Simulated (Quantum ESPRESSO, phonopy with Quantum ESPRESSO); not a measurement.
# AlAs (F-43m): phonons against volume, part 7 of 8

Aim: how the vibrations of AlAs shift with volume, and the expansion that follows.

What experiment has found for this phase:
- heat capacity C_P per formula unit 45.8 J/mol/K and bulk modulus 77 GPa near room temperature (given in “High-Throughput Prediction of Finite-Temperature Properties using the Quasi-Harmonic Approximation”, 2016, arXiv:1603.06924)

Quantum ESPRESSO 7.5; DFT PBE, scalar-relativistic, plane waves, GBRV ultrasoft pseudopotentials.

So far. Step 13 (Ground state at this cell, V/V0 0.985): The run ends at a pressure of 1.06 GPa. Step 14 (Born charges and dielectric tensor): The Born charges sum to zero within 0.075 e; the rest is removed before use. Acoustic frequencies in this log differ from zero by the error of the sum rule, which ph.x does not impose.

## Step 16: Lattice dynamics at this volume, V/V0 0.985

This step: DFT PBE, scalar-relativistic, plane waves, GBRV ultrasoft pseudopotentials (phonopy with Quantum ESPRESSO 4.10.0 / 7.5).

The job ended after 17 min (4 threads of Intel Xeon 6975P-C (Granite Rapids), shared host; 66 min of CPU time).

Phonopy, LO-TO term from ph.x's tensors. Phonon branches along the path, in cm⁻¹:

| point | branch 1 | branch 2 | branch 3 | branch 4 | branch 5 | branch 6 |
| --- | --- | --- | --- | --- | --- | --- |
| Γ | 0 | 0 | 0 | 353 | 353 | 387 |
| X | 96 | 96 | 214 | 314 | 314 | 376 |
| U | 96 | 130 | 198 | 318 | 322 | 358 |
| jump to K | 96 | 130 | 198 | 318 | 322 | 358 |
| Γ | 0 | 0 | 0 | 353 | 353 | 387 |
| L | 74 | 74 | 209 | 337 | 337 | 355 |
| W | 116 | 122 | 194 | 316 | 339 | 340 |
| X | 96 | 96 | 214 | 314 | 314 | 376 |

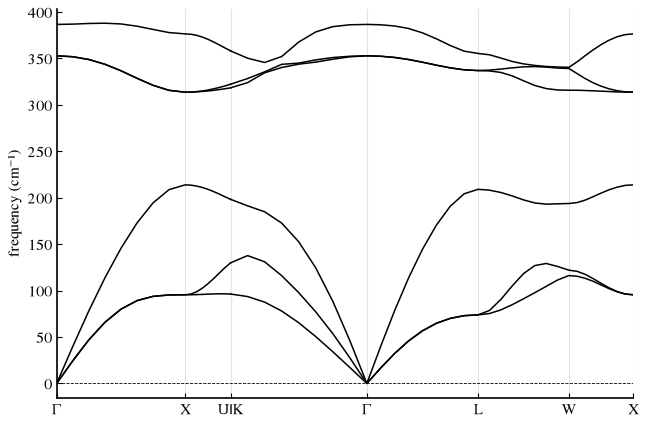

Phonon branches along the path.

No mode is imaginary beyond numerical noise along the path. The highest zone-centre mode (no LO–TO term) moved by +1.8 % for a volume change of -1.5 %.

The time given is that of the 2 pw.x runs on displaced cells behind this step.

## Step 17: Self-consistent run, V/V0 1.03

A tight ground state at this cell gives the energy of this member; its pressure is the stress at this cutoff, which can carry an offset from the finite basis.

This step: DFT PBE, scalar-relativistic, plane waves, GBRV ultrasoft pseudopotentials (Quantum ESPRESSO 7.5).

System of this step: AlAs. Symmetry: F-43m, No. 216, cubic system. The conventional cell has a = 5.790 Å, b = 5.790 Å, c = 5.790 Å, α = 90.00°, β = 90.00°, γ = 90.00°. Al has 4 As at 2.51 Å nearest. Nearest to As lie 4 Al at 2.51 Å. Farther neighbours are not listed.

Contents of scf.in:

```
&control
   calculation = 'scf'
   prefix = 'x'
   outdir = './tmp'
   pseudo_dir = './pseudo'
   tprnfor = .true.
   tstress = .true.
/
&system
   ibrav = 0
   nat = 2
   ntyp = 2
   ecutwfc = 40.0
   ecutrho = 240.0
   occupations = 'fixed'
   nbnd = 6
/
&electrons
   conv_thr = 1.0d-12
   mixing_beta = 0.7
   electron_maxstep = 100
/
ATOMIC_SPECIES
 Al     26.9815  Al.upf
 As     74.9216  As.upf
CELL_PARAMETERS angstrom
     0.000000000    2.895174970    2.895174970
     2.895174970    0.000000000    2.895174970
     2.895174970    2.895174970    0.000000000
ATOMIC_POSITIONS crystal
 Al     0.000000000   0.000000000   0.000000000
 As     0.250000000   0.250000000   0.250000000
K_POINTS automatic
 8 8 8 0 0 0
```

Run with:

```console
$ OMP_NUM_THREADS=1 mpirun -n 4 pw.x -nk 4 -in scf.in > scf.out
```

What it wrote:

```text
[banner, memory and clock lines left out]
Program PWSCF v.7.5

     Message from routine setup:
     using ibrav=0 with symmetry is DISCOURAGED, use correct ibrav instead

     G-vector sticks info

     bravais-lattice index     =            0
     lattice parameter (alat)  =       7.7373  a.u.
     unit-cell volume          =     327.5300 (a.u.)^3
     number of atoms/cell      =            2
     number of atomic types    =            2
     number of electrons       =         8.00
[...]
atom    2 type  2   force =     0.00000000    0.00000000    0.00000000

     Total force =     0.000000     Total SCF correction =     0.000000

     Computing stress (Cartesian axis) and pressure

          total   stress  (Ry/bohr**3)                   (kbar)     P=      -18.60
[...]
-0.00000000  -0.00012645  -0.00000000           -0.00      -18.60       -0.00
  -0.00000000  -0.00000000  -0.00012645           -0.00       -0.00      -18.60

     XML data file, charge density, pseudopotentials, collected wavefunctions
[key lines of the parts left out:]
!    total energy              =     -47.05069119 Ry
convergence has been achieved in  13 iterations
```

Wall time 3.2 s (4 MPI ranks).

The run ends at a pressure of -1.86 GPa.

## Step 18: Zone-centre response

In a polar crystal the Born charges and ε∞ give the long-range dipole term that a finite supercell misses. They are those of this k-mesh and were not tested on a denser one; where the gap is small they converge slowly, and the LO modes with them.

Contents of ph.in:

```
phonons
&inputph
   prefix = 'x'
   outdir = './tmp'
   fildyn = 'x.dyn'
   tr2_ph = 1.0d-18
   epsil = .true.
/
0.000000000 0.000000000 0.000000000
```

scf.in is that of step 17.

Run with:

```console
$ OMP_NUM_THREADS=1 mpirun -n 4 ph.x -nk 4 -in ph.in > ph.out
```

What it wrote:

```text
[banner, memory and clock lines left out]
Program PHONON v.7.5

     ./tmp/x.save/

     IMPORTANT: XC functional enforced from input :
     Exchange-correlation= PBE
                           (   1   4   3   4   0   0   0)
     Any further DFT definition will be discarded
     Please, verify this is what you really want

     G-vector sticks info

     Reading collected, re-writing distributed wavefunctions in ./tmp/

     Number and degeneracy of irreps per q-point
       N         xq(1)         xq(2)         xq(3)   N irreps
[...]
freq (    1) =      -0.047072 [THz] =      -1.570159 [cm-1]
     freq (    2) =      -0.047072 [THz] =      -1.570159 [cm-1]
     freq (    3) =      -0.047072 [THz] =      -1.570159 [cm-1]
     freq (    4) =      10.040109 [THz] =     334.902002 [cm-1]
     freq (    5) =      10.040109 [THz] =     334.902002 [cm-1]
     freq (    6) =      10.040109 [THz] =     334.902002 [cm-1]
 **************************************************************************

     Mode symmetry, T_d (-43m)  point group:

     freq (   1-   3) =         -1.6  [cm-1]   --> T_2  G_15 P_4   I+R
     freq (   4-   6) =        334.9  [cm-1]   --> T_2  G_15 P_4   I+R
```

The job ended after 21 s (4 MPI ranks; 84 s of CPU time).

The Born charges sum to zero within 0.081 e; the rest is removed before use. Acoustic frequencies in this log differ from zero by the error of the sum rule, which ph.x does not impose.

## Step 19: Forces on a displaced cell

One atom (for the harmonic constants) or a pair of atoms (for the cubic ones) is moved by a few hundredths of an ångström; the forces on all atoms give a column of force constants. The threshold is tight because the forces are small.

System of this step: AlAs. The cell holds 54 atoms: 27 Al and 27 As. Its edges and angles: a = 12.283 Å, b = 12.283 Å, c = 12.283 Å, α = 60.0°, β = 60.0°, γ = 60.0°. It derives from AlAs, repeated 3×3×3.

Contents of disp-00001.in:

```
&control
   calculation = 'scf'
   prefix = 'x'
   outdir = './tmp'
   pseudo_dir = './pseudo'
   tprnfor = .true.
   disk_io = 'none'
/
&system
   ibrav = 0
   nat = 54
   ntyp = 2
   ecutwfc = 40.0
   ecutrho = 240.0
   occupations = 'fixed'
   nbnd = 110
/
&electrons
   conv_thr = 1.0d-11
   mixing_beta = 0.7
   electron_maxstep = 100
/
ATOMIC_SPECIES
 Al     26.9815  Al.upf
 As     74.9216  As.upf
CELL_PARAMETERS angstrom
     0.000000000    8.685524911    8.685524911
     8.685524911    0.000000000    8.685524911
     8.685524911    8.685524911    0.000000000
ATOMIC_POSITIONS crystal
 Al     0.001628242   0.000000000   0.000000000
 Al     0.333333333   0.000000000   0.000000000
 Al     0.666666667   0.000000000   0.000000000
 Al     0.000000000   0.333333333   0.000000000
 Al     0.333333333   0.333333333   0.000000000
 Al     0.666666667   0.333333333   0.000000000
 Al     0.000000000   0.666666667   0.000000000
 Al     0.333333333   0.666666667   0.000000000
 Al     0.666666667   0.666666667   0.000000000
 Al     0.000000000   0.000000000   0.333333333
 Al     0.333333333   0.000000000   0.333333333
 Al     0.666666667   0.000000000   0.333333333
 Al     0.000000000   0.333333333   0.333333333
 Al     0.333333333   0.333333333   0.333333333
 Al     0.666666667   0.333333333   0.333333333
 Al     0.000000000   0.666666667   0.333333333
 Al     0.333333333   0.666666667   0.333333333
 Al     0.666666667   0.666666667   0.333333333
 Al     0.000000000   0.000000000   0.666666667
 Al     0.333333333   0.000000000   0.666666667
 Al     0.666666667   0.000000000   0.666666667
 Al     0.000000000   0.333333333   0.666666667
 Al     0.333333333   0.333333333   0.666666667
 Al     0.666666667   0.333333333   0.666666667
 Al     0.000000000   0.666666667   0.666666667
 Al     0.333333333   0.666666667   0.666666667
 Al     0.666666667   0.666666667   0.666666667
 As     0.083333333   0.083333333   0.083333333
 As     0.416666667   0.083333333   0.083333333
 As     0.750000000   0.083333333   0.083333333
 As     0.083333333   0.416666667   0.083333333
 As     0.416666667   0.416666667   0.083333333
 As     0.750000000   0.416666667   0.083333333
 As     0.083333333   0.750000000   0.083333333
 As     0.416666667   0.750000000   0.083333333
 As     0.750000000   0.750000000   0.083333333
 As     0.083333333   0.083333333   0.416666667
 As     0.416666667   0.083333333   0.416666667
 As     0.750000000   0.083333333   0.416666667
 As     0.083333333   0.416666667   0.416666667
 As     0.416666667   0.416666667   0.416666667
 As     0.750000000   0.416666667   0.416666667
 As     0.083333333   0.750000000   0.416666667
 As     0.416666667   0.750000000   0.416666667
 As     0.750000000   0.750000000   0.416666667
 As     0.083333333   0.083333333   0.750000000
 As     0.416666667   0.083333333   0.750000000
 As     0.750000000   0.083333333   0.750000000
 As     0.083333333   0.416666667   0.750000000
 As     0.416666667   0.416666667   0.750000000
 As     0.750000000   0.416666667   0.750000000
 As     0.083333333   0.750000000   0.750000000
 As     0.416666667   0.750000000   0.750000000
 As     0.750000000   0.750000000   0.750000000
K_POINTS automatic
 2 2 2 0 0 0
```

Run with:

```console
$ OMP_NUM_THREADS=1 mpirun -n 2 pw.x -nk 2 -in disp-00001.in > disp-00001.out
```

What it wrote:

```text
[banner, memory and clock lines left out]
Program PWSCF v.7.5

     Message from routine setup:
     using ibrav=0 with symmetry is DISCOURAGED, use correct ibrav instead

     G-vector sticks info

     bravais-lattice index     =            0
     lattice parameter (alat)  =      23.2119  a.u.
     unit-cell volume          =    8843.3091 (a.u.)^3
     number of atoms/cell      =           54
     number of atomic types    =            2
     number of electrons       =       216.00
[...]
atom    1 type  1   force =    -0.00016546   -0.00472754   -0.00472754
     atom    2 type  1   force =    -0.00014349    0.00030513    0.00030513
     atom    3 type  1   force =     0.00014771    0.00030063    0.00030063
[...]
atom   53 type  2   force =     0.00002297    0.00001213    0.00001213
     atom   54 type  2   force =     0.00000006   -0.00001073   -0.00001073

     Total force =     0.008163     Total SCF correction =     0.000004
     Message from routine punch:
     Nothing written, as per user request (disk_io='none')
[key lines of the parts left out:]
!    total energy              =   -1270.34789352 Ry
convergence has been achieved in  20 iterations
```

Run time: 19 min. Hardware: 2 MPI ranks.

## Step 20: Phonons, V/V0 1.03

This step: DFT PBE, scalar-relativistic, plane waves, GBRV ultrasoft pseudopotentials (phonopy with Quantum ESPRESSO 4.10.0 / 7.5).

Wall time 20 min (4 threads); 77 min of CPU time.

Phonopy, LO-TO term from ph.x's tensors. Phonon branches along the path, in cm⁻¹:

| point | branch 1 | branch 2 | branch 3 | branch 4 | branch 5 | branch 6 |
| --- | --- | --- | --- | --- | --- | --- |
| Γ | 0 | 0 | 0 | 335 | 335 | 369 |
| X | 101 | 101 | 204 | 289 | 289 | 360 |
| U | 101 | 132 | 188 | 296 | 299 | 341 |
| jump to K | 101 | 132 | 188 | 296 | 299 | 341 |
| Γ | 0 | 0 | 0 | 335 | 335 | 369 |
| L | 78 | 78 | 201 | 316 | 316 | 338 |
| W | 119 | 124 | 184 | 292 | 318 | 323 |
| X | 101 | 101 | 204 | 289 | 289 | 360 |

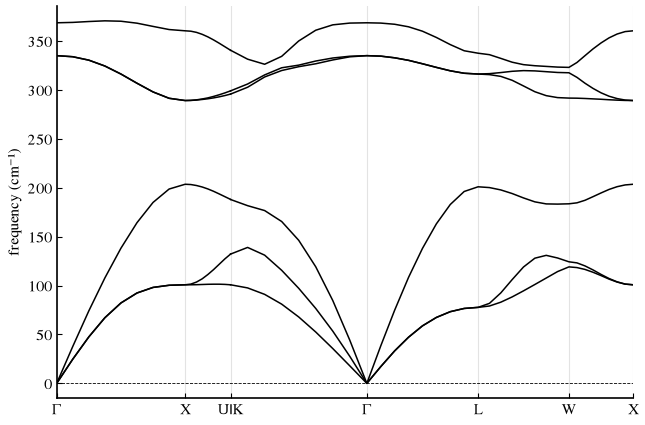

Phonon branches along the path.

No mode is imaginary beyond numerical noise along the path. The highest zone-centre mode (no LO–TO term) moved by -3.4 % for a volume change of +3.0 %.

The time given is that of the 2 pw.x runs on displaced cells behind this step.

## Step 21: Ground state at this cell, V/V0 0.97

A tight ground state at this cell gives the energy of this member; its pressure is the stress at this cutoff, which can carry an offset from the finite basis.

This step: DFT PBE, scalar-relativistic, plane waves, GBRV ultrasoft pseudopotentials (Quantum ESPRESSO 7.5).

System of this step: AlAs. The structure is cubic, space group F-43m (No. 216). Conventional cell: a = 5.676 Å, b = 5.676 Å, c = 5.676 Å, α = 90.00°, β = 90.00°, γ = 90.00°. Nearest to Al lie 4 As at 2.46 Å. Nearest to As lie 4 Al at 2.46 Å. Farther neighbours are not listed.

scf.in: that of step 18 with these lines changed.

```diff
@@ -26,5 +26,5 @@
 CELL_PARAMETERS angstrom
-     0.000000000    2.895174970    2.895174970
-     2.895174970    0.000000000    2.895174970
-     2.895174970    2.895174970    0.000000000
+     0.000000000    2.837829629    2.837829629
+     2.837829629    0.000000000    2.837829629
+     2.837829629    2.837829629    0.000000000
 ATOMIC_POSITIONS crystal
```

Run with:

```console
$ OMP_NUM_THREADS=1 mpirun -n 4 pw.x -nk 4 -in scf.in > scf.out
```

What it wrote:

```text
[banner, memory and clock lines left out]
Program PWSCF v.7.5

     Message from routine setup:
     using ibrav=0 with symmetry is DISCOURAGED, use correct ibrav instead

     G-vector sticks info

     bravais-lattice index     =            0
     lattice parameter (alat)  =       7.5840  a.u.
     unit-cell volume          =     308.4506 (a.u.)^3
     number of atoms/cell      =            2
     number of atomic types    =            2
     number of electrons       =         8.00
[...]
atom    2 type  2   force =     0.00000000   -0.00000000    0.00000000

     Total force =     0.000000     Total SCF correction =     0.000000

     Computing stress (Cartesian axis) and pressure

          total   stress  (Ry/bohr**3)                   (kbar)     P=       21.93
[...]
0.00000000   0.00014905   0.00000000            0.00       21.93        0.00
   0.00000000   0.00000000   0.00014905            0.00        0.00       21.93

     XML data file, charge density, pseudopotentials, collected wavefunctions
[key lines of the parts left out:]
!    total energy              =     -47.05059541 Ry
convergence has been achieved in  11 iterations
```

The job ended after 3 s (4 MPI ranks; 11 s of CPU time).

The run ends at a pressure of 2.19 GPa.

## Step 22: Zone-centre response

In a polar crystal the Born charges and ε∞ give the long-range dipole term that a finite supercell misses. They are those of this k-mesh and were not tested on a denser one; where the gap is small they converge slowly, and the LO modes with them.

ph.in is that of step 18.

scf.in is that of step 21.

Run with:

```console
$ OMP_NUM_THREADS=1 mpirun -n 4 ph.x -nk 4 -in ph.in > ph.out
```

What it wrote:

```text
[banner, memory and clock lines left out]
Program PHONON v.7.5

     ./tmp/x.save/

     IMPORTANT: XC functional enforced from input :
     Exchange-correlation= PBE
                           (   1   4   3   4   0   0   0)
     Any further DFT definition will be discarded
     Please, verify this is what you really want

     G-vector sticks info

     Reading collected, re-writing distributed wavefunctions in ./tmp/

     Number and degeneracy of irreps per q-point
       N         xq(1)         xq(2)         xq(3)   N irreps
[...]
freq (    1) =      -0.115969 [THz] =      -3.868301 [cm-1]
     freq (    2) =      -0.115969 [THz] =      -3.868301 [cm-1]
     freq (    3) =      -0.115969 [THz] =      -3.868301 [cm-1]
     freq (    4) =      10.759805 [THz] =     358.908478 [cm-1]
     freq (    5) =      10.759805 [THz] =     358.908478 [cm-1]
     freq (    6) =      10.759805 [THz] =     358.908478 [cm-1]
 **************************************************************************

     Mode symmetry, T_d (-43m)  point group:

     freq (   1-   3) =         -3.9  [cm-1]   --> T_2  G_15 P_4   I+R
     freq (   4-   6) =        358.9  [cm-1]   --> T_2  G_15 P_4   I+R
```

Run time: 20 s. Hardware: 4 MPI ranks.

ε∞:

```
9.87 0.00 0.00
0.00 9.87 0.00
0.00 0.00 9.87
```

The Born charges sum to zero within 0.074 e; the rest is removed before use. Acoustic frequencies in this log differ from zero by the error of the sum rule, which ph.x does not impose.

## Step 23: A displaced supercell

One atom (for the harmonic constants) or a pair of atoms (for the cubic ones) is moved by a few hundredths of an ångström; the forces on all atoms give a column of force constants. The threshold is tight because the forces are small.

System of this step: AlAs. The cell holds 54 atoms: 27 Al and 27 As. Its edges and angles: a = 12.040 Å, b = 12.040 Å, c = 12.040 Å, α = 60.0°, β = 60.0°, γ = 60.0°. It derives from AlAs, repeated 3×3×3.

disp-00001.in: that of step 19 with these lines changed.

```diff
@@ -26,7 +26,7 @@
 CELL_PARAMETERS angstrom
-     0.000000000    8.685524911    8.685524911
-     8.685524911    0.000000000    8.685524911
-     8.685524911    8.685524911    0.000000000
+     0.000000000    8.513488886    8.513488886
+     8.513488886    0.000000000    8.513488886
+     8.513488886    8.513488886    0.000000000
 ATOMIC_POSITIONS crystal
- Al     0.001628242   0.000000000   0.000000000
+ Al     0.001661145   0.000000000   0.000000000
  Al     0.333333333   0.000000000   0.000000000
```

Run with:

```console
$ OMP_NUM_THREADS=1 mpirun -n 2 pw.x -nk 2 -in disp-00001.in > disp-00001.out
```

What it wrote:

```text
[banner, memory and clock lines left out]
Program PWSCF v.7.5

     Message from routine setup:
     using ibrav=0 with symmetry is DISCOURAGED, use correct ibrav instead

     G-vector sticks info

     bravais-lattice index     =            0
     lattice parameter (alat)  =      22.7521  a.u.
     unit-cell volume          =    8328.1649 (a.u.)^3
     number of atoms/cell      =           54
     number of atomic types    =            2
     number of electrons       =       216.00
[...]
atom    1 type  1   force =    -0.00020037   -0.00549235   -0.00549235
     atom    2 type  1   force =    -0.00014207    0.00032863    0.00032863
     atom    3 type  1   force =     0.00014623    0.00032367    0.00032367
[...]
atom   53 type  2   force =     0.00002385    0.00001123    0.00001123
     atom   54 type  2   force =     0.00000002   -0.00001144   -0.00001144

     Total force =     0.009590     Total SCF correction =     0.000001
     Message from routine punch:
     Nothing written, as per user request (disk_io='none')
[key lines of the parts left out:]
!    total energy              =   -1270.34490298 Ry
convergence has been achieved in  18 iterations
```

The job ended after 16 min (2 MPI ranks).

## Step 24: Lattice dynamics at this volume, V/V0 0.97

This step: DFT PBE, scalar-relativistic, plane waves, GBRV ultrasoft pseudopotentials (phonopy with Quantum ESPRESSO 4.10.0 / 7.5).

Wall time 16 min (4 threads).

No mode is imaginary beyond numerical noise along the path. The highest zone-centre mode (no LO–TO term) moved by +3.6 % for a volume change of -3.0 %.

The time given is that of the 2 pw.x runs on displaced cells behind this step.

## Step 25: Self-consistent run, V/V0 1.05

A tight ground state at this cell gives the energy of this member; its pressure is the stress at this cutoff, which can carry an offset from the finite basis.

This step: DFT PBE, scalar-relativistic, plane waves, GBRV ultrasoft pseudopotentials (Quantum ESPRESSO 7.5).

System of this step: AlAs. Symmetry: F-43m, No. 216, cubic system. Conventional cell: a = 5.828 Å, b = 5.828 Å, c = 5.828 Å, α = 90.00°, β = 90.00°, γ = 90.00°. Nearest to Al lie 4 As at 2.52 Å. As has 4 Al at 2.52 Å nearest. Farther neighbours are not listed.

scf.in: that of step 22 with these lines changed.

```diff
@@ -26,5 +26,5 @@
 CELL_PARAMETERS angstrom
-     0.000000000    2.837829629    2.837829629
-     2.837829629    0.000000000    2.837829629
-     2.837829629    2.837829629    0.000000000
+     0.000000000    2.913793971    2.913793971
+     2.913793971    0.000000000    2.913793971
+     2.913793971    2.913793971    0.000000000
 ATOMIC_POSITIONS crystal
```

Run with:

```console
$ OMP_NUM_THREADS=1 mpirun -n 4 pw.x -nk 4 -in scf.in > scf.out
```

What it wrote:

```text
[banner, memory and clock lines left out]
Program PWSCF v.7.5

     Message from routine setup:
     using ibrav=0 with symmetry is DISCOURAGED, use correct ibrav instead

     G-vector sticks info

     bravais-lattice index     =            0
     lattice parameter (alat)  =       7.7870  a.u.
     unit-cell volume          =     333.8898 (a.u.)^3
     number of atoms/cell      =            2
     number of atomic types    =            2
     number of electrons       =         8.00
[...]
atom    2 type  2   force =     0.00000000    0.00000000    0.00000000

     Total force =     0.000000     Total SCF correction =     0.000000

     Computing stress (Cartesian axis) and pressure

          total   stress  (Ry/bohr**3)                   (kbar)     P=      -29.46
[...]
-0.00000000  -0.00020025   0.00000000           -0.00      -29.46        0.00
  -0.00000000   0.00000000  -0.00020025           -0.00        0.00      -29.46

     XML data file, charge density, pseudopotentials, collected wavefunctions
[key lines of the parts left out:]
!    total energy              =     -47.04965446 Ry
convergence has been achieved in  12 iterations
```

The job ended after 3.1 s (4 MPI ranks; 11 s of CPU time).

The run ends at a pressure of -2.95 GPa.

(Part 7 of 8 ends here.)

[Logs are printed without paths, hosts, clocks, repeated set-up lines and the standing remarks that a program may print on its own settings, such as how far it seeks lower states.]

[Hosts, paths, dates, database ids (printed as entryN), source tags and the programs' standing remarks are cut or masked in the printed files.]

[A step with changed settings may run another functional than the one named; its input shows which.]

[Of the runs on displaced cells, only some may be shown.]
